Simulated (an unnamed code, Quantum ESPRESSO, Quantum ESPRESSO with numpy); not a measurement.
# Quantum ESPRESSO and the unnamed code on the carriers of K2Se, part 2 of 4

Aim: do two plane-wave programs agree on the gap, masses and deformation potentials of K2Se?

Quantum ESPRESSO 7.5 and the unnamed code; DFT LDA, scalar-relativistic, plane waves, GBRV ultrasoft pseudopotentials (the session's first sound run).

So far, gap on the ground-state mesh (eV): step 2 (ground state, Quantum ESPRESSO) 2.11.

**4. Effective masses, Quantum ESPRESSO**

Central differences along 13 directions give the curvature at each extremum. Two step lengths are used, which the caption names.

Input file bands.in:

```
 &control
  verbosity = 'high'
    calculation='bands',
    prefix='x',
    outdir='./tmp',
    pseudo_dir='./pseudo',
 /
 &system
  nbnd = 21
    ibrav=0,
    nat=3,
    ntyp=2,
    ecutwfc=40.0,
    ecutrho=240.0,
    occupations='fixed',
 /
 &electrons
  diago_full_acc = .true.
  diago_thr_init = 1.0d-9
    conv_thr=1.0d-12,
    mixing_beta=0.7,
    electron_maxstep=100,
 /
ATOMIC_SPECIES
 K      39.0983  K.upf
 Se     78.9710  Se.upf
CELL_PARAMETERS angstrom
     0.000000000    3.703401391    3.703401391
     3.703401391    0.000000000    3.703401391
     3.703401391    3.703401391    0.000000000
ATOMIC_POSITIONS crystal
 K      0.250000000   0.250000000   0.250000000
 K      0.750000000   0.750000000   0.750000000
 Se     0.000000000   0.000000000   0.000000000
K_POINTS crystal
 106
   0.000000000  0.000000000  0.000000000 1
   0.000000000  0.004715317  0.004715317 1
   0.004715317  0.000000000  0.004715317 1
   0.004715317  0.004715317  0.000000000 1
   0.003334233  0.003334233  0.006668465 1
  -0.003334233  0.003334233  0.000000000 1
   0.003334233  0.006668465  0.003334233 1
  -0.003334233  0.000000000  0.003334233 1
      [... 98 more points cut here ...]
```

Command:

```console
$ OMP_NUM_THREADS=1 mpirun -n 4 pw.x -nk 4 -in bands.in > bands.out
```

Output:

```text
[banners, grids, parts of the stress and lines that vanish by symmetry left out]
[banner, memory and clock lines left out]
Program PWSCF v.7.5

     Atomic positions and unit cell read from directory:
     ./tmp/x.save/

     Message from routine setup:
     using ibrav=0 with symmetry is DISCOURAGED, use correct ibrav instead

     G-vector sticks info

     bravais-lattice index     =            0
     lattice parameter (alat)  =       9.8973  a.u.
     unit-cell volume          =     685.5339 (a.u.)^3
     number of atoms/cell      =            3
     number of atomic types    =            2
     number of electrons       =        24.00
     number of Kohn-Sham states=           21
     kinetic-energy cutoff     =      40.0000  Ry
     charge density cutoff     =     240.0000  Ry
     Exchange-correlation= SLA  PZ   NOGX NOGC
                           (   1   1   0   0   0   0   0)

     celldm(1)=   9.897253  celldm(2)=   0.000000  celldm(3)=   0.000000
     celldm(4)=   0.000000  celldm(5)=   0.000000  celldm(6)=   0.000000

     crystal axes: (cart. coord. in units of alat)
               a(1) = (   0.000000   0.707107   0.707107 )
               a(2) = (   0.707107   0.000000   0.707107 )
               a(3) = (   0.707107   0.707107   0.000000 )

     reciprocal axes: (cart. coord. in units 2 pi/alat)
               b(1) = ( -0.707107  0.707107  0.707107 )
               b(2) = (  0.707107 -0.707107  0.707107 )
               b(3) = (  0.707107  0.707107 -0.707107 )

     PseudoPot. # 1 for K  read from file:
     ./pseudo/K.upf
     Pseudo is Ultrasoft + core correction, Zval =  9.0
     Using radial grid of  841 points,  6 beta functions with:
                l(1) =   0
                l(2) =   0
                l(3) =   1
                l(4) =   1
                l(5) =   2
                l(6) =   2
     Q(r) pseudized with  6 coefficients,  rinner =    1.500   1.500   1.500
                                                       1.500   1.500

     PseudoPot. # 2 for Se read from file:
     ./pseudo/Se.upf
     Pseudo is Ultrasoft + core correction, Zval =  6.0
     Using radial grid of  877 points,  6 beta functions with:
                l(1) =   0
                l(2) =   0
                l(3) =   1
                l(4) =   1
                l(5) =   2
                l(6) =   2
     Q(r) pseudized with  8 coefficients,  rinner =    1.300   1.300   1.300
                                                       1.300   1.300

     atomic species   valence    mass     pseudopotential
     K                 9.00    39.09830     K ( 1.00)
     Se                6.00    78.97100     Se( 1.00)

     48 Sym. Ops., with inversion, found

   Cartesian axes

     site n.     atom                  positions (alat units)
         1        K      tau(   1) = (   0.3535534   0.3535534   0.3535534  )
         2        K      tau(   2) = (   1.0606602   1.0606602   1.0606602  )
         3        Se     tau(   3) = (   0.0000000   0.0000000   0.0000000  )

   Crystallographic axes

     site n.     atom                  positions (cryst. coord.)
         1        K      tau(   1) = (  0.2500000  0.2500000  0.2500000  )
         2        K      tau(   2) = (  0.7500000  0.7500000  0.7500000  )
         3        Se     tau(   3) = (  0.0000000  0.0000000  0.0000000  )

     number of k points=   106
                       cart. coord. in units 2pi/alat
        k(    1) = (   0.0000000   0.0000000   0.0000000), wk =   0.0188679
        k(    2) = (   0.0066685   0.0000000  -0.0000000), wk =   0.0188679
        k(    3) = (   0.0000000   0.0066685  -0.0000000), wk =   0.0188679
        [... further k-points left out ...]
        [...]

                       cryst. coord.
        k(    1) = (   0.0000000   0.0000000   0.0000000), wk =   0.0188679
        k(    2) = (   0.0000000   0.0047153   0.0047153), wk =   0.0188679
        k(    3) = (   0.0047153   0.0000000   0.0047153), wk =   0.0188679
        [... further k-points left out ...]
        [...]

     Dense  grid:    43143 G-vectors     FFT dimensions: (  50,  50,  50)

     Smooth grid:    23409 G-vectors     FFT dimensions: (  40,  40,  40)

     The potential is recalculated from file :
     ./tmp/x.save/charge-density

     Starting wfcs are   20 randomized atomic wfcs +    1 random wfcs

     Band Structure Calculation
     Davidson diagonalization with overlap

     Computing kpt #:     1  of    27 on this pool

     Computing kpt #:     2  of    27 on this pool

     Computing kpt #:     3  of    27 on this pool

     Computing kpt #:     4  of    27 on this pool

     Computing kpt #:     5  of    27 on this pool

     Computing kpt #:     6  of    27 on this pool

     Computing kpt #:     7  of    27 on this pool

     Computing kpt #:     8  of    27 on this pool

     Computing kpt #:     9  of    27 on this pool

     Computing kpt #:    10  of    27 on this pool

     Computing kpt #:    11  of    27 on this pool

     Computing kpt #:    12  of    27 on this pool

     Computing kpt #:    13  of    27 on this pool

     Computing kpt #:    14  of    27 on this pool

[...]
Computing kpt #:    21  of    27 on this pool

     Computing kpt #:    22  of    27 on this pool

     Computing kpt #:    23  of    27 on this pool

     Computing kpt #:    24  of    27 on this pool

     Computing kpt #:    25  of    27 on this pool

     Computing kpt #:    26  of    27 on this pool

     Computing kpt #:    27  of    27 on this pool

     ethr =  1.00E-09,  avg # of iterations = 83.3

     End of band structure calculation

          k = 0.0000 0.0000 0.0000 (  2891 PWs)   bands (ev):

   -26.0806 -25.9902  -9.8866  -9.8866  -9.8866  -9.6293  -9.6293  -9.6293
    -7.4448   2.4954   2.4954   2.4954   4.8546   7.8964   7.8964  10.2524
    10.2524  10.2524  10.8191  10.8191  10.8191

          k = 0.0067 0.0000-0.0000 (  2891 PWs)   bands (ev):

   -26.0806 -25.9902  -9.8866  -9.8866  -9.8865  -9.6294  -9.6293  -9.6293
    -7.4447   2.4950   2.4955   2.4955   4.8554   7.8963   7.8966  10.2520
    10.2522  10.2522  10.8178  10.8193  10.8193

     [... levels at further k-points left out ...]

     [... levels at further points cut ...]
          k =-0.6686-0.0385-0.0385 (  2925 PWs)   bands (ev):

   -26.0484 -26.0188 -10.1645  -9.9574  -9.9564  -9.5909  -9.5902  -9.5571
    -7.1113   1.8229   2.7275   2.7422   5.9424   7.6903   9.0361   9.4675
     9.9990  10.0678  10.4796  10.6765  10.7577

     XML data file, pseudopotentials, collected wavefunctions
```

This step gave:

```
gap                             : 2.11 eV
least direct gap at the extrema : 2.359 eV
```

Principal masses from central differences at 0.008 and 0.03 1/Å; none where several bands meet, where no mass tensor could be fitted or where the gap at the point is too small for a parabola; 0.04 and 0.08 1/Å away from Γ, extrapolated to zero step, since the plane-wave count jumps with k. Band extrema:

| band | point | k1 | k2 | k3 | valleys in the zone | degeneracy | E - E_VBM (eV) | direct gap there (eV) | m1 (m_e) | m2 (m_e) | m3 (m_e) | DOS mass of one valley (m_e) | conductivity mass (m_e) | non-parabolicity (1/eV) |
| --- | --- | --- | --- | --- | --- | --- | --- | --- | --- | --- | --- | --- | --- | --- |
| conduction | Γ | 0 | 0 | 0 | 1 | 1 | 2.11 | 2.359 | 0.301 | 0.301 | 0.301 | 0.301 | 0.301 | - |
| valence | X | 0 | 0.5 | 0.5 | 3 | 2 | 0 | 3.173 | - | - | - | - | - | - |

Cartesian directions of the cell. Directional masses, by row:

| band | point | branch from the edge | offset from the edge (eV) | m along 100 (m_e) | m along 010 (m_e) | m along 001 (m_e) | m along 110 (m_e) | m along 101 (m_e) | m along 011 (m_e) | m along 111 (m_e) |
| --- | --- | --- | --- | --- | --- | --- | --- | --- | --- | --- |
| conduction | Γ | 1 | 0 | 0.301 | 0.301 | 0.301 | 0.301 | 0.301 | 0.301 | 0.301 |
| valence | X | 1 | 0 | 4.84 | 13.2 | 13.2 | 7.03 | 7.03 | 22.2 | 10.1 |
| valence | X | 2 | 0 | 4.84 | 1.07 | 1.07 | 1.76 | 1.76 | 1.04 | 1.41 |

The refined gap is 2.110 eV, within a few meV of the value on the ground-state mesh.

**5. Transport from the interpolated bands, Quantum ESPRESSO**

The bands are interpolated by star functions and summed on a fine mesh. With rigid bands and one relaxation time τ, the Seebeck coefficient is free of τ and the conductivities scale with it.

This step: DFT LDA, scalar-relativistic, plane waves, GBRV ultrasoft pseudopotentials (Quantum ESPRESSO with numpy post-processing).

This step gave:

```
hole density-of-states mass at 300 K     : 26.3 m_e, all valleys
electron density-of-states mass at 300 K : 0.306 m_e, all valleys; rough where light
gap used                                 : 2.11 eV
```

Mean of the diagonal. Seebeck coefficient against n-type doping:

| n-type doping (cm^-3) | 300 K (μV/K) | 600 K (μV/K) | 900 K (μV/K) |
| --- | --- | --- | --- |
| 1.0e17 | -538 | -629 | -684 |
| 1.0e18 | -342 | -432 | -486 |
| 3.0e18 | -250 | -338 | -392 |
| 1.0e19 | -158 | -239 | -290 |
| 3.0e19 | -90.6 | -156 | -203 |
| 1.0e20 | -44.1 | -84.8 | -120 |
| 3.0e20 | -22.1 | -44.3 | -65.9 |
| 1.0e21 | -10.7 | -24.3 | - |

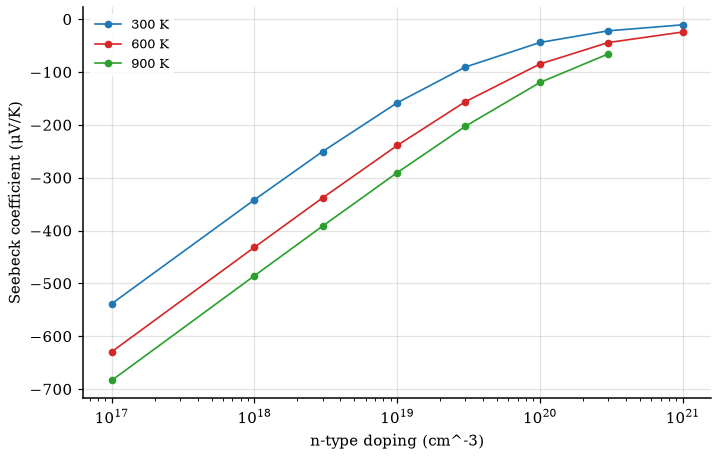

Seebeck coefficient, plotted against n-type doping.

Mean of the diagonal. Seebeck coefficient against p-type doping:

| p-type doping (cm^-3) | 300 K (μV/K) | 600 K (μV/K) | 900 K (μV/K) |
| --- | --- | --- | --- |
| 1.0e17 | 1080 | 1132 | 1146 |
| 1.0e18 | 882 | 934 | 952 |
| 3.0e18 | 787 | 839 | 857 |
| 1.0e19 | 683 | 736 | 753 |
| 3.0e19 | 589 | 641 | 659 |
| 1.0e20 | 485 | 537 | 555 |
| 3.0e20 | 390 | 442 | 460 |
| 1.0e21 | 287 | 338 | 356 |

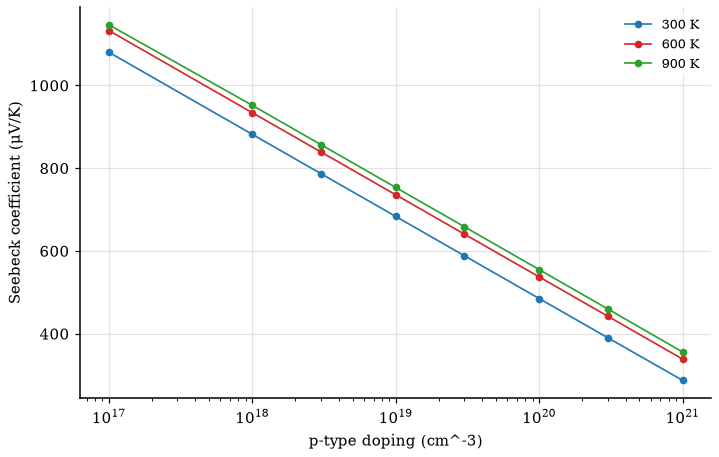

Seebeck coefficient, plotted against p-type doping.

Settings: bands on 14×14×14 points, 692 star functions (5 a point), sums on 90×90×90; no shift of the gap.

**6. Deformation potentials, Quantum ESPRESSO**

Levels of different cells share no zero. Differences between bands need none; single edges are taken against the potential at the nuclei and a deep semicore band.

Numbers from this step:

| Item | Value |
| --- | --- |
| bulk modulus | 21.8 GPa |
| conduction volume potential | -0.594 eV, from the deepest semicore band |
| valence volume potential | 1.453 eV, from the deepest semicore band |
| C11 | 35.2 GPa |
| C12 | 14.8 GPa |
| C44 | 8.8 GPa |
| effective acoustic potentials | 0.59 eV, electrons, as the scattering model takes them: the volume part, with a shear part where a uniaxial potential or b and d were obtained; below cubic symmetry the r.m.s. over the strain directions that were run, each counted once |
| volume deformation potential of the gap | -2.048 eV, dE_gap/dlnV |
| pressure coefficient of the gap | 93.8 meV/GPa |

Central differences at +-0.01; hydro per unit volume strain; trig: xy = yz = xz; mean over a degenerate set; potential at the nuclei: smooth potential under a Gaussian of 0.2 Å, mean over atoms; neither reference gives absolute potentials. Deformation, by row:

| strain | band | point | kx (Å⁻¹) | ky (Å⁻¹) | kz (Å⁻¹) | dE/d(strain), from the electrostatic potential at the nuclei (eV) | the same from the deepest semicore band (eV) | lowest branch less the mean (eV) | highest branch less the mean (eV) |
| --- | --- | --- | --- | --- | --- | --- | --- | --- | --- |
| hydro | conduction | Γ | 0 | 0 | 0 | -0.53 | -0.594 | - | - |
| hydro | valence | X | -0.848 | 0 | 0 | 1.517 | 1.453 | 0 | 0 |
| zz | conduction | Γ | 0 | 0 | 0 | -0.528 | -0.596 | - | - |
| zz | valence | X | -0.848 | 0 | 0 | 1.015 | 0.948 | -0.298 | 0.298 |
| zz | valence | X | 0 | 0 | -0.848 | 2.524 | 2.457 | 0 | 0 |
| trig | conduction | Γ | 0 | 0 | 0 | -0.02 | -0.023 | - | - |
| trig | valence | X | -0.848 | 0 | 0 | -0.012 | -0.015 | -2.143 | 2.143 |

One per cent more volume, by uniform scaling, moves the gap of 2.11 eV by -20 meV.

(Continued in part 3 of 4.)

[Launcher and loader lines and one remark on files are left out of these logs.]

[Logs are printed without paths, hosts, clocks, repeated set-up lines and the standing remarks that a program may print on its own settings, such as how far it seeks lower states.]

[Hosts, paths, dates, database ids (printed as entryN), source tags and the programs' standing remarks are cut or masked in the printed files.]
